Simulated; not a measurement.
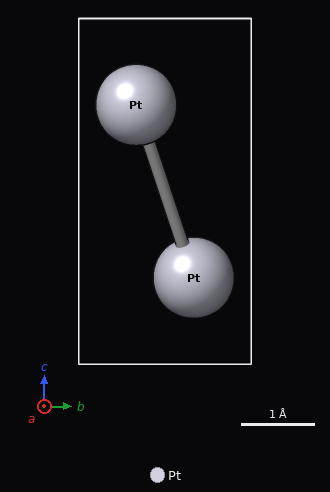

The structure as given in the input (ball-and-stick view of the cell of the calculation, along the a axis).

# Pt: single-point calculation

- system: Pt (P6₃/mmc, 2 atoms in the cell)
- method: DFT LDA, scalar-relativistic, plane waves, PAW, PAW set soft_1, no spin polarisation

The structure derives from a Materials Project entry.

### The program's output
```
Warning: [file] the record states the generating functional pbe (its physics header spells it `PBE`), which answers neither for hamiltonian.xc's functional nor for the lda family's — results may be inconsistent (PPs are generated against a specific XC)
Engine: dft, aarch64-unknown-linux-gnu
Pseudopotentials: kind: paw
Pseudopotential: Pt, paw, valence charge 18, recommended cutoff 420 eV (normal), [file]
Functional definition: SPW92
  exchange = slater_x
  correlation = pw_c
Crystal: 2 atoms, lattice volume = 31.629 Å³
Basis set: ecut = 420 eV, 623 PW (Γ)
Bands: 22, of which v1, the nominal top of the filled ones, is band 18 counted from 1 (17 counted from 0)
Symmetry: 24 space group operations
Space group: P63/mmc (ITA 194), of the structure as read, at distance tolerance 3.2e-5 Å
k-points: 36 of 324
Non-local potential: Pt, projectors of the file, l = 0: 3, l = 1: 2, l = 2: 2, l = 3: 1
PAW form: soft (Blöchl's): semilocal exchange-correlation on the pseudo side does not see the compensation charge
PAW frozen core: Pt, regenerated for the run's functional, and the local potential with it (the file was generated under x = pbe(κ = 0.804, μ = 0.2195149727645171), c = pbe(β = 0.06672455060314922))
PAW one-centre angular grid: Pt, 590 points (default); XC on 64 Gauss nodes
Initial density: superposition of atomic densities (chi_scale 0.1, normalization cell)
Initial wavefunctions: pseudopotential atomic-orbital guess
Functional: x = slater, c = lda
SCF iter   1: F=—  HF=-24493.219870 eV  |F-HF|=—  |Δ(HF+E_count)|=         —  Δρ=9.29e-2  dr2=2.63e0  ethr=3.10e-3  ⟨swp⟩=4.2  Hψ=2971  notcnv=0
preconditioner: auto → Kerker (q_TF=auto, 2.788 Å⁻¹)  [metal: Δε(μ)=0.031 eV  Ē_g=8.952 eV  σ=0.100 eV  W_gap=0.17  n_scr=10 (ndim 8)  ℏωp=29.5 eV  f_vac=0.000  D(μ)=4.50/eV (n_scr^D=66)]
SCF iter   2: F=—  HF=-24492.542677 eV  |F-HF|=—  |Δ(HF+E_count)|=   6.77e-1  Δρ=4.71e-2  dr2=6.67e-1  ethr=3.10e-3  ⟨swp⟩=2.7  Hψ=1532  notcnv=0
SCF iter   3: F=—  HF=-24492.326509 eV  |F-HF|=—  |Δ(HF+E_count)|=   2.16e-1  Δρ=6.57e-3  dr2=6.69e-3  ethr=1.85e-3  ⟨swp⟩=2.0  Hψ=1274  notcnv=0
SCF iter   4: F=—  HF=-24492.325764 eV  |F-HF|=—  |Δ(HF+E_count)|=   7.44e-4  Δρ=1.03e-3  dr2=3.46e-4  ethr=1.86e-5  ⟨swp⟩=1.7  Hψ=1240  notcnv=0
SCF iter   5: F=—  HF=-24492.325704 eV  |F-HF|=—  |Δ(HF+E_count)|=   6.08e-5  Δρ=3.23e-4  dr2=2.21e-5  ethr=9.61e-7  ⟨swp⟩=2.0  Hψ=1143  notcnv=0
SCF iter   6: F=—  HF=-24492.325706 eV  |F-HF|=—  |Δ(HF+E_count)|=   2.01e-6  Δρ=4.32e-5  dr2=4.90e-7  ethr=6.14e-8  ⟨swp⟩=2.6  Hψ=1373  notcnv=0
SCF iter   7: F=-24492.325705 eV  HF=-24492.325705 eV  |F-HF|=1.13e-8  |Δ(HF+E_count)|=   6.95e-8  Δρ=8.64e-6  dr2=2.09e-8  ethr=2.78e-10  ⟨swp⟩=4.2  Hψ=2758  notcnv=0
SCF 1 converged in 7 iterations: F = -24492.325705 eV  dr2 = 2.09e-8
  greatest PAW one-centre occupation: 1.000 electrons in one spin orbital (limit 2), on the Pt atom at site 1 (counted from 0), in its partial waves of l = 0
```

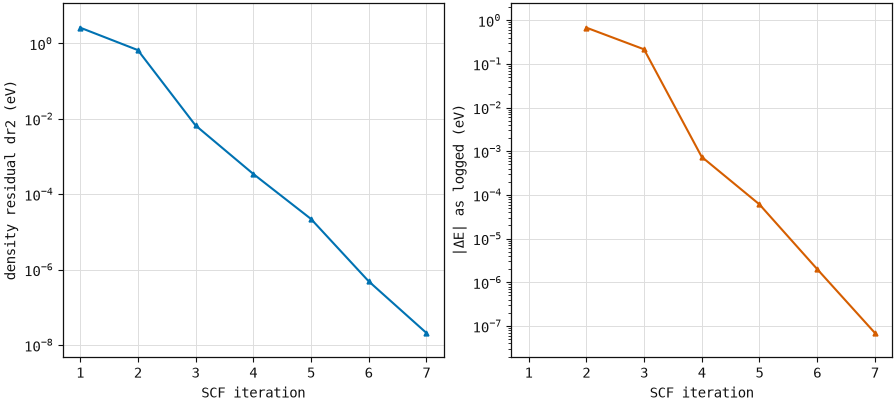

Convergence of the self-consistent field: density residual dr2 and size of the energy change against the SCF iteration. The residual falls at every step.

```
SCF converged after 7 iterations
Free energy (F): -24492.325705 eV
Harris-Foulkes:  -24492.325705 eV  (|F-HF|=1.13e-8)
Internal energy: -24492.300760 eV  (E = F + TS)
E sigma→0 (E₀):  -24492.313233 eV
Entropy (-TS):   -0.024946 eV (-12.473 meV/atom)
Fermi energy:    21.553701 eV
--- Per-component energies (eV) ---
  E_band       = -315.150412
  E_kinetic    = 1191.600492
  E_local      = -2993.218152  (includes V_loc(G=0)·N_el)
  E_nonlocal   = 421.775841
  E_hartree    = 1126.265804
  E_xc         = -460.993375
  E_vxc        = -540.837554  (∫ρ·V_xc dr)
  E_paw        = -18413.270671  (= ΣΔE_a)
  E_vpaw       = -646.999061  (= ΣTr[D̂ρ^β])
  E_aug_tail   = 0.002264  (compensation charges beyond the density's cutoff)
  E_ewald      = -5365.390779
  E_core_change = 0.927816  (= ΣΔE_core)
  E_smearing   = -0.024946  (= −TS)
  E_closure    = -0.000000  (closes the sum)
  Σ components = -24492.325705   (vs F -24492.325705, Δ=0.00e0)
--- Forces (eV/Å), atoms counted from 1 ---
  atom   1  Pt     0.00000000     0.00000000    -0.00000000
  atom   2  Pt    -0.00000000    -0.00000000     0.00000000
  max |Σ_I F_I| component: 2.78e-17 eV/Å
--- Stress (GPa, compression-positive) ---
      -16.578018       0.000000      -0.000000
        0.000000     -16.578018      -0.000000
       -0.000000      -0.000000     -14.494597
  P = ⅓ Tr σ = -15.8835 GPa (-158.835 kbar)
--- Band table (eV; the first three rows and the last of 36) ---
  k-point 0: bands = ["-76.9506", "-76.9318", "-31.0419", "-30.8510", "-30.8510", "-30.8113", "-30.8113", "-30.7144", "11.8031", "14.4619", "17.5979", "18.1336", "18.1336", "18.4982", "18.4982", "19.7721", "19.7721", "20.8195", "21.3577", "21.3577", "26.1559", "36.6982"]
  k-point 1: bands = ["-76.9479", "-76.9346", "-30.9948", "-30.8452", "-30.8452", "-30.8171", "-30.8171", "-30.7631", "12.3200", "14.3414", "17.4912", "18.0842", "18.0842", "18.3615", "18.3615", "19.0527", "20.1226", "20.1226", "21.2344", "21.2344", "28.9460", "35.7001"]
  k-point 2: bands = ["-76.9412", "-76.9412", "-30.8797", "-30.8797", "-30.8312", "-30.8312", "-30.8312", "-30.8312", "13.5400", "13.5400", "17.5915", "17.5915", "18.1410", "18.1410", "18.1410", "18.1410", "20.7800", "20.7800", "20.7800", "20.7800", "33.4339", "33.4339"]
  k-point 35: bands = ["-76.9148", "-76.9148", "-31.1219", "-31.1219", "-31.0964", "-31.0964", "-30.7995", "-30.7995", "16.4809", "16.4809", "17.0891", "17.0891", "17.9086", "17.9086", "19.1655", "19.1655", "21.3834", "21.3834", "27.9974", "27.9974", "28.1329", "28.1329"]
```

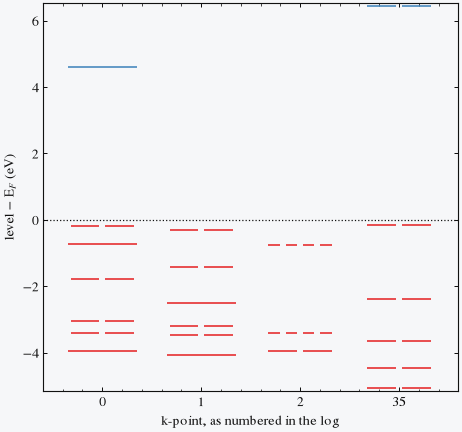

Kohn–Sham levels near the Fermi level (dotted) at the few k-points that the log prints; levels within 0.02 eV of each other stand side by side. The system is metallic on the full mesh.

This output came from the following input.

### Input
```yaml
crystal:
  lattice:
    - [2.7606656158, 0.0, 0.0]
    - [-1.3803328079, 2.3908065546, 0.0]
    - [0.0, 0.0, 4.792134]
  atoms:
    - { symbol: Pt, position: [0.66666667, 0.33333333, 0.75] }
    - { symbol: Pt, position: [0.33333333, 0.66666667, 0.25] }
basis:
  ecutwfc: 420
kpoints:
  mp_grid: { grid: [9, 9, 4] }
hamiltonian:
  xc: lda
  pseudopotentials: { kind: paw, paw: { folder: soft_1 } }
scf:
  occupations: { method: gaussian, width: 0.1 }
output:
  forces: true
  stress: true
  eigenvalues: true
```

Command:
```bash
dft run input.yaml --threads 4 --pin off --max-ram 8192MiB --backend cpu --events-out ev --progress --plain --runs-dir out
```

### Results in brief

| quantity | value |
| --- | --- |
| outcome | converged |
| space group (tolerance 0.01 Å) | P6₃/mmc (194) |
| electrons treated | 36 |
| free energy | −24492.3257 eV |
| Fermi energy | 21.554 eV |
| gap on the k-point mesh | none (metallic) |
| pressure | −15.88 GPa |
| largest force (length of the vector) | under 0.001 eV/Å |
| hardware | 4 threads of Arm Neoverse V1, 24 GiB of memory available, shared host |
| wall time | 0.52 s (CPU time 1.4 s) |
| peak memory | 0.28 GiB |

The program warns: the PAW datasets were made with another functional. Spin–orbit coupling is left out, which matters for Pt. The cell is under a tension of 15.9 GPa at this level, so it is not at its equilibrium volume.
